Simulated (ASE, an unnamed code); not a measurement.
## PH3O4 (P2_1/c) (192 atoms): geometry optimisation

How does PH3O4 (P2_1/c) (192 atoms) relax, and what do bonds, charges and levels look like afterwards?

Main program and level: unnamed code; Kohn-Sham DFT, RPBE+D4, PAW (set soft_2), plane waves.

## (1) The starting structure

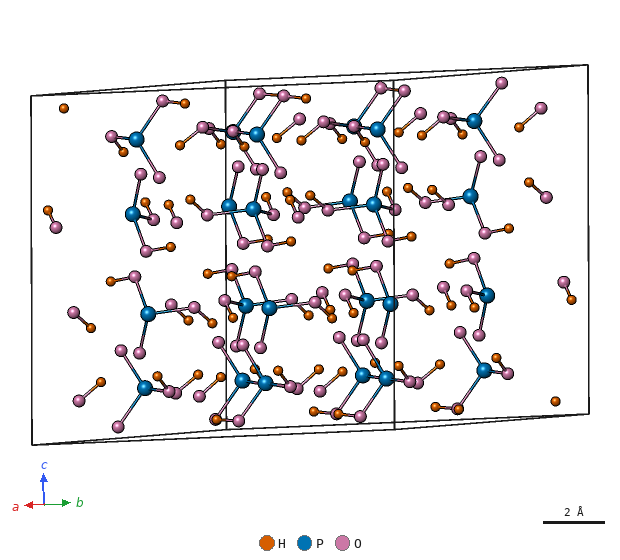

The cell as given, slightly off an axis (hydrogen orange, phosphorus blue, oxygen pink). Bonds to atoms that aren't drawn are left out.

The cell holds 192 atoms: 72 H, 24 P and 96 O. Cell: a = 11.514 Å, b = 14.493 Å, c = 11.574 Å, α = 90.0°, β = 95.3°, γ = 90.0°. It derives from PH3O4 (P2_1/c), repeated 2×3×1. PH3O4, space group P2_1/c, structure from the Crystallography Open Database, 2 x 3 x 1 conventional cells; every coordinate displaced by a Gaussian of 0.01 Å.

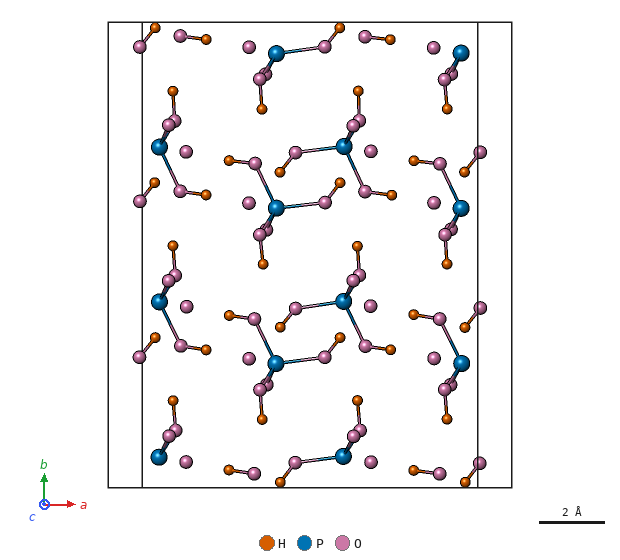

A slice 6 Å thick through the middle of the cell. Bonds to atoms that aren't drawn are left out.

Limits known from the start: The Brillouin zone is sampled at Γ only, in a cell whose shortest periodic width is 11 Å.

## (2) Single point at the start

The forces at the start show how far the geometry lies from a minimum of this functional.

input.yaml

```yaml
crystal:
  lattice:
    - [11.5144, 0.0, 0.0]
    - [0.0, 14.493, 0.0]
    - [-1.06387, 0.0, 11.525]
  atoms:
    - { symbol: H, position: [0.23535, 0.20485, 0.17465] }
    - { symbol: H, position: [0.26442, 0.03783, 0.32292] }
    - { symbol: H, position: [0.26544, 0.1295, 0.82328] }
    - { symbol: H, position: [0.23524, 0.29593, 0.67694] }
    - { symbol: H, position: [0.43439, 0.15546, 0.1697] }
    - { symbol: H, position: [0.06585, 0.32241, 0.33147] }
    - { symbol: H, position: [0.067, 0.17714, 0.83003] }
    - { symbol: H, position: [0.43548, 0.01155, 0.66974] }
    - { symbol: H, position: [0.13344, 0.31298, 0.04385] }
    - { symbol: H, position: [0.36667, 0.14643, 0.45608] }
    - { symbol: H, position: [0.3667, 0.0209, 0.95801] }
    - { symbol: H, position: [0.1335, 0.1869, 0.54204] }
    - { symbol: P, position: [0.10446, 0.10071, 0.14031] }
    - { symbol: P, position: [0.39491, 0.26647, 0.36035] }
    - { symbol: P, position: [0.39532, 0.23322, 0.85944] }
    - { symbol: P, position: [0.10469, 0.06526, 0.64073] }
    - { symbol: O, position: [0.14194, 0.05496, 0.25362] }
    - { symbol: O, position: [0.35953, 0.221, 0.2454] }
    - { symbol: O, position: [0.35825, 0.27692, 0.74931] }
    - { symbol: O, position: [0.14228, 0.11074, 0.75411] }
    - { symbol: O, position: [0.16192, 0.1962, 0.12742] }
    - { symbol: O, position: [0.33719, 0.02972, 0.37086] }
    - { symbol: O, position: [0.33812, 0.13569, 0.87112] }
    - { symbol: O, position: [0.16259, 0.30458, 0.62905] }
    - { symbol: O, position: [0.47242, 0.11373, 0.12018] }
    - { symbol: O, position: [0.02762, 0.28024, 0.38125] }
    - { symbol: O, position: [0.02885, 0.21977, 0.88095] }
    - { symbol: O, position: [0.47116, 0.05353, 0.61949] }
    - { symbol: O, position: [0.13726, 0.04374, 0.03351] }
    - { symbol: O, position: [0.36162, 0.21019, 0.46535] }
    - { symbol: O, position: [0.36128, 0.28782, 0.96517] }
    - { symbol: O, position: [0.13972, 0.12267, 0.53379] }
    [... 154 atom lines left out ...]
    - { symbol: O, position: [0.52978, 0.88549, 0.87928] }
    - { symbol: O, position: [0.97173, 0.72075, 0.61933] }
    - { symbol: O, position: [0.63747, 0.71153, 0.0341] }
    - { symbol: O, position: [0.86103, 0.87697, 0.46698] }
    - { symbol: O, position: [0.86317, 0.9566, 0.96571] }
    - { symbol: O, position: [0.63642, 0.78859, 0.53283] }
kpoints:
  mp_grid: { grid: [1, 1, 1] }
hamiltonian:
  xc: rpbe
  dispersion: d4
scf:
  occupations: { method: fixed }
output:
  forces: true
  stress: true
  populations: true
  dos:
    method: { smearing: { sigma: 0.08 } }
    de: 0.1
    projected: { site_lists: { H: [H], O: [O], P: [P] } }
  eigenvalues: true
```

Started as:

```
dft run input.yaml --threads 4 --pin off --max-ram 8192MiB --backend cpu --events-out ev --progress --plain --runs-dir out
```

Numbers of over 12 decimals in the logs are rounded to 6 here.

The log of the run:

```text
Engine: dft, aarch64-unknown-linux-gnu
Pseudopotentials: kind: paw
Pseudopotential: H, paw, valence charge 1, recommended cutoff 420 eV (normal), H.paw
Pseudopotential: P, paw, valence charge 5, recommended cutoff 420 eV (normal), P.paw
Pseudopotential: O, paw, valence charge 6, recommended cutoff 420 eV (normal), O.paw
[... 5 lines on functional and potentials left out ...]
Crystal: 192 atoms, lattice volume = 1923.271 Å³
Basis set: ecut = 420 eV, 37595 PW (Γ), exchange–correlation on 160×200×160 points (8 copies of the dense FFT grid, shifted against one another)
Bands: 576, of which v1, the nominal top of the filled ones, is band 384 counted from 1 (383 counted from 0)
Symmetry: 1 space group operations
Space group: P1 (ITA 1), of the structure as read, at distance tolerance 1.2e-4 Å
k-points: 1
[... 9 lines on functional and potentials left out ...]
Initial density: superposition of atomic densities (neutral atoms: chi_scale 0, normalization atom), corrected by the library's trained network
Initial wavefunctions: pseudopotential atomic-orbital guess
Functional: x = rpbe, c = pbe(β = 0.066725)
SCF iter   1: F=—  HF=-74091.904036 eV  |F-HF|=—  |Δ(HF+E_count)|=         —  Δρ=4.12e-3  dr2=2.16e-1  ethr=1.77e-3  ⟨swp⟩=5.0  Hψ=2242  notcnv=0  defer=188
preconditioner: auto → Resta (q_TF=auto, 2.341 Å⁻¹)  ε∞=2.6  [insulator: Δε(μ)=6.379 eV  Ē_g=18.545 eV  n_scr=408 (ndim 8)  ℏωp=23.5 eV  f_vac=0.183  ε∞_Penn≈2.6]
SCF iter   2: F=—  HF=-74091.750292 eV  |F-HF|=—  |Δ(HF+E_count)|=   1.54e-1  Δρ=1.99e-3  dr2=3.85e-2  ethr=2.81e-5  ⟨swp⟩=4.0  Hψ=1321  notcnv=0  defer=190
SCF iter   3: F=—  HF=-74091.720803 eV  |F-HF|=—  |Δ(HF+E_count)|=   2.95e-2  Δρ=6.72e-4  dr2=6.53e-3  ethr=5.02e-6  ⟨swp⟩=2.0  Hψ=622  notcnv=0  defer=190
SCF iter   4: F=—  HF=-74091.719725 eV  |F-HF|=—  |Δ(HF+E_count)|=   1.08e-3  Δρ=2.65e-4  dr2=9.70e-4  ethr=8.50e-7  ⟨swp⟩=3.0  Hψ=1088  notcnv=0  defer=190
SCF iter   5: F=—  HF=-74091.719734 eV  |F-HF|=—  |Δ(HF+E_count)|=   8.56e-6  Δρ=7.61e-5  dr2=8.20e-5  ethr=1.26e-7  ⟨swp⟩=3.0  Hψ=703  notcnv=0  defer=190
SCF iter   6: F=—  HF=-74091.718545 eV  |F-HF|=—  |Δ(HF+E_count)|=   1.19e-3  Δρ=3.88e-5  dr2=2.09e-5  ethr=1.07e-8  ⟨swp⟩=3.0  Hψ=795  notcnv=0  defer=190
SCF iter   7: F=—  HF=-74091.718545 eV  |F-HF|=—  |Δ(HF+E_count)|=   2.31e-7  Δρ=9.44e-6  dr2=1.26e-6  ethr=2.72e-9  ⟨swp⟩=3.0  Hψ=825  notcnv=0  defer=190
SCF iter   8: F=—  HF=-74091.718546 eV  |F-HF|=—  |Δ(HF+E_count)|=   1.42e-6  Δρ=4.04e-6  dr2=2.45e-7  ethr=1.63e-10  ⟨swp⟩=2.0  Hψ=771  notcnv=0  defer=190
SCF iter   9: F=-74091.718546 eV  HF=-74091.718546 eV  |F-HF|=1.09e-8  |Δ(HF+E_count)|=   5.48e-8  Δρ=9.08e-7  dr2=1.19e-8  ethr=1.30e-11  ⟨swp⟩=22.0  Hψ=5089  notcnv=0
SCF 1 converged in 9 iterations: F = -74091.718546 eV  dr2 = 1.19e-8
  greatest PAW one-centre occupation: 0.876 electrons in one spin orbital (limit 2), on the O atom at site 188 (counted from 0), in its partial waves of l = 0
SCF converged after 9 iterations
Free energy (F): -74091.718546 eV
Harris-Foulkes:  -74091.718546 eV  (|F-HF|=1.09e-8)
Internal energy: -74091.718546 eV  (E = F + TS)
E sigma→0 (E₀):  -74091.718546 eV
Fermi energy:    0.562154 eV
--- Per-component energies (eV) ---
  E_band       = -5286.984735
  E_kinetic    = 20058.263175
  E_local      = -53721.962422  (includes V_loc(G=0)·N_el)
  E_nonlocal   = 5402.317072
  E_hartree    = 19056.316620
  E_xc         = -9326.446212
  E_vxc        = -11443.834527  (∫ρ·V_xc dr)
  E_paw        = -29165.236168  (= ΣΔE_a)
  E_vpaw       = -3694.554973  (= ΣTr[D̂ρ^β])
  E_aug_tail   = 0.153310  (compensation charges beyond the density's cutoff)
  E_ewald      = -26356.435275
  E_disp       = -35.948920  (pairwise vdW)
  E_core_change = -2.739727  (= ΣΔE_core)
  E_smearing   = -0.000000  (= −TS)
  E_closure    = 0.000000  (closes the sum)
  Σ components = -74091.718546   (vs F -74091.718546, Δ=0.00e0)
--- Forces (eV/Å), atoms counted from 1 ---
  atom   1  H      1.36637453     0.31576417     0.89087030
  atom   2  H     -1.39046927     0.28202427    -0.95521608
  atom   3  H     -1.52593023    -0.45321170    -0.99309507
  atom   4  H      1.41471375    -0.42213936     0.93860966
  atom   5  H     -0.85786848     1.12565387     1.10294442
  atom   6  H      0.77505355     0.88979856    -0.84947331
  atom   7  H      0.29221145    -0.57720363    -0.58344442
  atom   8  H     -1.14456423    -1.35898822     1.32830956
  atom   9  H     -0.05528663    -2.13586946     0.14520066
  atom  10  H      0.07121199    -2.59042704    -0.21352840
  atom  11  H      0.09494139     2.54440846    -0.37011709
  atom  12  H     -0.14174634     2.01983769     0.24297097
  atom  13  P     -0.20930137    -0.69674363     0.27962574
  atom  14  P      0.64388660    -0.23606451    -1.39088142
[...]
atom 191  O     -0.44358737    -2.49597077     1.18149484
  atom 192  O      0.69961111    -1.38355268    -1.66459649
  max |Σ_I F_I| component: 1.93e-5 eV/Å
--- Stress (GPa, compression-positive) ---
        7.639338      -0.325693       0.445391
       -0.325693      10.677824       0.103575
        0.445390       0.103577       7.811682
  P = ⅓ Tr σ = 8.7096 GPa (87.096 kbar)
--- Band table (eV) ---
  k-point 0: bands = ["-20.5406", "-20.4593", "-20.4300", "-20.4220", [... 560 levels ...], "14.1357", "14.1735", "14.2417", "14.2780", "14.3282", "14.3370", "14.3770", "14.4668", "14.5278", "14.5612", "14.5661", "14.5867"]
--- Löwdin populations: 192 sites ---
  site symbol       q [e]
     0      H      0.5956
     1      H      0.5966
     2      H      0.5966
[...]
191      O      6.6978
  spilling = 0.016529 (of n_electrons = 768.000000)
```

The job ended after 59 s (4 threads of Arm Neoverse V2, shared host; peak memory 2.9 GiB).

The run gave:

```yaml
free_energy: -74091.7185 eV
free_energy_per_atom: -385.8944 eV/atom
scf_cycles: 9
pressure: 8.71 GPa
r_m_s_force_component: 1.106 eV/Å
longest_force: 3.575 eV/Å
fermi_energy: 0.5622 eV
spacing_of_highest_filled_and_lowest_empty_level: 6.365 eV
spilling_of_the_projection: 0.01653
```

The r.m.s. force component of 1.1 eV/Å and the pressure of 8.7 GPa set the starting point.

Length of the force by element:

```csv
element,coordination,atoms,mean length of the force (eV/Å),spread,least,most
H,all,72,1.93,0.692,0.632,3.57
O,all,96,1.76,0.705,0.340,3.58
P,all,24,1.44,0.551,0.701,2.60
```

## (3) Relaxation

With the cell held, the atoms are moved downhill towards a nearby minimum.

input.yaml, the sections that differ from step 2:

```yaml
output:
  forces: true
relax:
  f_tol: 0.05
  max_steps: 200
# crystal, kpoints, hamiltonian, scf: as in step 2
```

The log of the run:

```text
[...]
Crystal: 192 atoms, lattice volume = 1923.271 Å³
Basis set: ecut = 420 eV, 37595 PW (Γ), exchange–correlation on 160×200×160 points (8 copies of the dense FFT grid, shifted against one another)
Bands: 576, of which v1, the nominal top of the filled ones, is band 384 counted from 1 (383 counted from 0)
Symmetry: 1 space group operations
[...]
k-points: 1
[...]
SCF iter   1: F=—  HF=-74091.871674 eV  |F-HF|=—  |Δ(HF+E_count)|=         —  Δρ=4.11e-3  dr2=2.30e-1  ethr=1.77e-3  ⟨swp⟩=5.0  Hψ=2173  notcnv=0  defer=188
[...]
SCF iter   3: F=—  HF=-74091.720770 eV  |F-HF|=—  |Δ(HF+E_count)|=   2.90e-2  Δρ=7.27e-4  dr2=8.51e-3  ethr=4.80e-6  ⟨swp⟩=2.0  Hψ=634  notcnv=0  defer=118
automatic band count: iteration 3 solves 504 bands in place of 576: the levels show a gap, and the empty bands left out lie too high to hold charge; the band table lists the bands solved (type scf.n_extra_bands for more)
SCF iter   4: F=—  HF=-74091.718352 eV  |F-HF|=—  |Δ(HF+E_count)|=   2.42e-3  Δρ=1.84e-4  dr2=4.30e-4  ethr=1.11e-6  ⟨swp⟩=4.0  Hψ=1017  notcnv=0  defer=118
[...]
SCF iter   6: F=-74091.718530 eV  HF=-74091.718546 eV  |F-HF|=1.59e-5  |Δ(HF+E_count)|=   4.81e-5  Δρ=4.31e-5  dr2=2.78e-5  ethr=8.14e-9  ⟨swp⟩=5.0  Hψ=1568  notcnv=0
SCF 1 converged in 6 iterations: F = -74091.718530 eV  dr2 = 2.78e-5
[...]
relax step   1: F+E_penalty+E_count = -74091.71853014 eV  Δ(F+E_penalty+E_count) = +0.000e0 eV  max|allowed force component| = 3.554e0 eV/Å  Δτ_max = 0.0000 Å  (6 SCF iters, dr2 threshold 6.25e-5 eV, accepted)
[...]
relax step   2: F+E_penalty+E_count = -74095.85879616 eV  Δ(F+E_penalty+E_count) = -4.140e0 eV  max|allowed force component| = 1.753e0 eV/Å  Δτ_max = 0.0981 Å  (6 SCF iters, dr2 threshold 1.00e-4 eV, accepted)
[...]
relax step   3: F+E_penalty+E_count = -74097.12204813 eV  Δ(F+E_penalty+E_count) = -1.263e0 eV  max|allowed force component| = 2.715e-1 eV/Å  Δτ_max = 0.2000 Å  (7 SCF iters, dr2 threshold 1.00e-4 eV, accepted)
[...]
relax step   4: F+E_penalty+E_count = -74097.27020058 eV  Δ(F+E_penalty+E_count) = -1.482e-1 eV  max|allowed force component| = 1.148e-1 eV/Å  Δτ_max = 0.1086 Å  (8 SCF iters, dr2 threshold 4.61e-6 eV, accepted)
[...]
relax step   5: F+E_penalty+E_count = -74097.29015647 eV  Δ(F+E_penalty+E_count) = -1.996e-2 eV  max|allowed force component| = 4.313e-2 eV/Å  Δτ_max = 0.0556 Å  (8 SCF iters, accepted)
SCF converged after 8 iterations
Free energy (F): -74097.290156 eV
[...]
Internal energy: -74097.290156 eV  (E = F + TS)
E sigma→0 (E₀):  -74097.290156 eV
Fermi energy:    0.540623 eV
[...]
--- Forces (eV/Å), atoms counted from 1 ---
  atom   1  H     -0.00173673     0.00513201     0.00244058
  atom   2  H      0.00106791    -0.00257337    -0.00660925
  atom   3  H      0.00594951    -0.00032279     0.00024286
  atom   4  H      0.00021270    -0.00742609     0.00196776
  atom   5  H      0.00862189     0.00125440     0.00214531
  atom   6  H     -0.00989102     0.00581048    -0.00741424
  atom   7  H     -0.00645651     0.00435999     0.00526629
  atom   8  H      0.00311971    -0.00880971     0.00919084
  atom   9  H     -0.00320489     0.00390763     0.00126140
  atom  10  H      0.00464791    -0.00852784    -0.00504233
  atom  11  H      0.00178974    -0.00478964     0.00356808
  atom  12  H     -0.00117118     0.00711415     0.00346322
  atom  13  P     -0.00755525     0.01600544    -0.01836666
  atom  14  P     -0.01210962     0.01539484     0.00146589
[...]
atom 191  O      0.00572160    -0.00729409     0.00104287
  atom 192  O      0.00989506    -0.00475741    -0.00727538
  max |Σ_I F_I| component: 6.93e-5 eV/Å
--- Relaxed structure (5 steps of the walk, 5 accepted, 0 SCFs on fresh bases) ---
  F+E_penalty+E_count = -74097.29015647 eV   max|allowed force component| = 4.313e-2 eV/Å
  atoms:
    - { symbol: H, position: [0.236948, 0.213916, 0.177749] }
    - { symbol: H, position: [0.262496, 0.047294, 0.322215] }
    - { symbol: H, position: [0.262718, 0.119407, 0.822195] }
    - { symbol: H, position: [0.237487, 0.286012, 0.677859] }
[...]
- { symbol: O, position: [0.639602, 0.785858, 0.535384] }
```

Run time: 2.1 min. Hardware: 4 threads; peak memory 2.6 GiB; 8.2 min of CPU time.

The steps of the relaxation:

```
step  energy less that of the first step (eV)  largest force component (eV/Å)
   1                                   0.0000                          3.5542
   2                                  -4.1403                          1.7526
   3                                  -5.4035                          0.2715
   4                                  -5.5517                          0.1148
   5                                  -5.5716                          0.0431
```

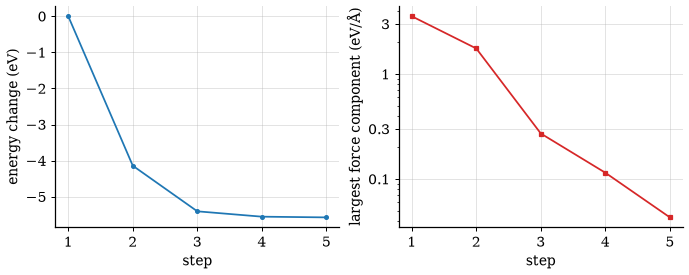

Energy and largest force along the relaxation.

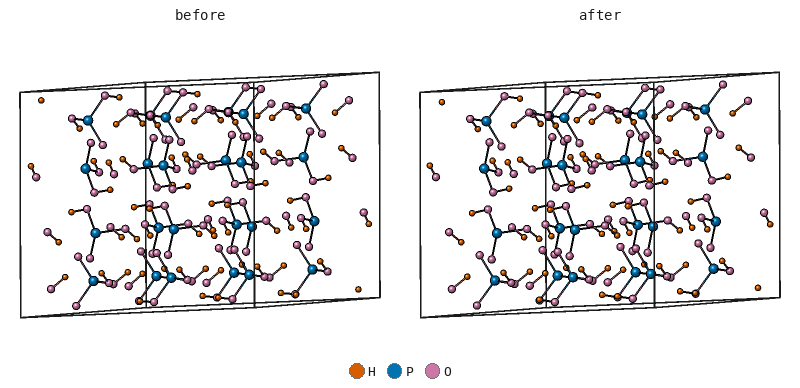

The structure before and after the relaxation, drawn at the same scale. Bonds to atoms that aren't drawn are left out.

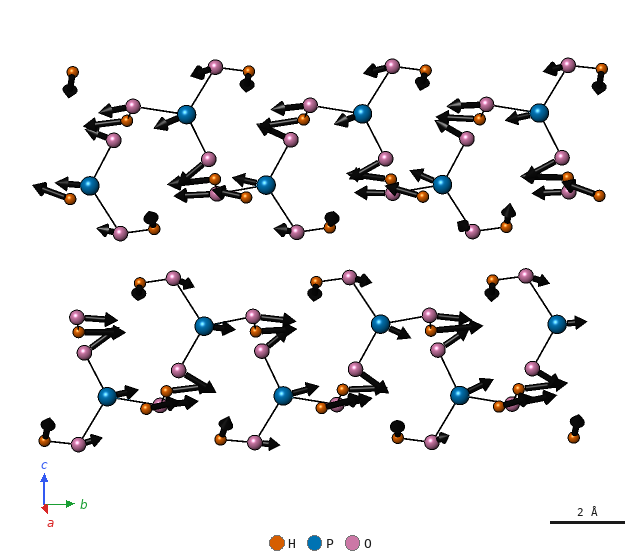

Displacements in the relaxation, exaggerated; the longest in the cell stands for 0.16 Å. Drawn is a slice 4 Å thick, seen along the normal of the bc plane. Bonds to atoms that aren't drawn are left out.

The atoms that moved most (Å):

```
atom      dx      dy      dz  length
H162  -0.023   0.161   0.010   0.163
 H66  -0.023   0.159   0.006   0.161
 H34  -0.030   0.153  -0.008   0.156
 H33   0.016   0.154   0.003   0.155
 H68   0.013  -0.152   0.026   0.155
H164   0.044  -0.147   0.013   0.154
  H3  -0.030  -0.146  -0.012   0.150
H161   0.010   0.148   0.020   0.150
```

The relaxation changed the energy by -29.0 meV/atom, and atoms moved by 0.10 Å r.m.s., 0.16 Å at most.

## (4) Distances and neighbours after relaxation

Density 2.03 g/cm³, 10.02 Å³ an atom.

g(r), total and by pair (bins of 0.2 Å):

```
r (Å)  total   O-O   O-H    O-P   H-H   H-P   P-P
 0.90   1.05  0.00  2.79   0.00  0.00  0.00  0.00
 1.10   1.90  0.00  5.05   0.00  0.00  0.00  0.00
 1.30   0.00  0.00  0.00   0.00  0.00  0.00  0.00
 1.50   2.49  0.00  2.28  13.05  0.00  0.00  0.00
 1.70   0.00  0.00  0.00   0.00  0.00  0.00  0.00
 1.90   0.30  0.00  0.80   0.00  0.00  0.00  0.00
 2.10   0.21  0.00  0.00   0.00  0.00  2.25  0.00
 2.30   0.77  0.00  0.00   0.00  2.60  4.29  0.00
 2.50   1.23  4.93  0.00   0.00  0.00  0.00  0.00
 2.70   0.94  0.52  1.47   0.00  0.00  2.81  0.00
 2.90   0.53  0.00  0.95   0.00  1.23  0.00  0.00
 3.10   1.39  1.41  2.48   0.00  0.70  0.00  0.00
 3.30   0.94  1.28  0.72   0.00  1.81  1.02  0.00
 3.50   1.14  0.81  1.45   1.96  1.11  0.00  0.00
 3.70   1.08  0.52  0.68   1.74  1.81  2.39  0.00
 3.90   1.27  1.48  1.35   0.83  1.10  1.42  0.00
 4.10   0.85  0.70  1.00   0.64  1.10  0.64  0.00
 4.30   1.36  0.72  1.25   3.45  1.09  0.58  5.16
 4.50   0.92  0.73  0.61   1.97  0.84  1.56  0.00
 4.70   0.81  0.95  0.83   0.10  0.52  1.42  2.92
 4.90   1.16  1.80  0.93   0.57  1.02  0.89  4.05
 5.10   0.69  0.92  0.66   0.30  0.94  0.40  0.00
 5.30   0.96  0.90  1.04   0.86  0.83  1.13  1.17
 5.50   0.88  1.37  1.07   0.53  0.30  0.35  0.00
 5.70   1.10  0.87  1.03   1.24  1.94  0.34  2.48
 5.90   1.05  1.28  1.10   1.14  0.41  0.91  2.27
 6.10   1.01  0.52  1.06   1.16  1.48  1.42  0.00
 6.30   0.95  0.69  0.87   1.53  1.14  1.07  0.00
```

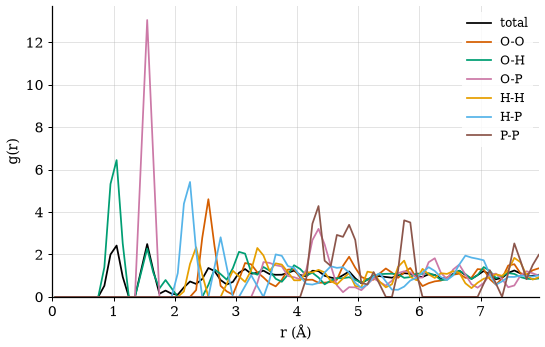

Pair distribution functions, lightly smoothed.

(Part 1 of 2 ends here.)

[Logs are printed without paths, hosts, clocks, repeated set-up lines and the standing remarks that a program may print on its own settings, such as how far it seeks lower states.]

[Hosts, paths, dates, database ids (printed as entryN), source tags and the programs' standing remarks are cut or masked in the printed files.]
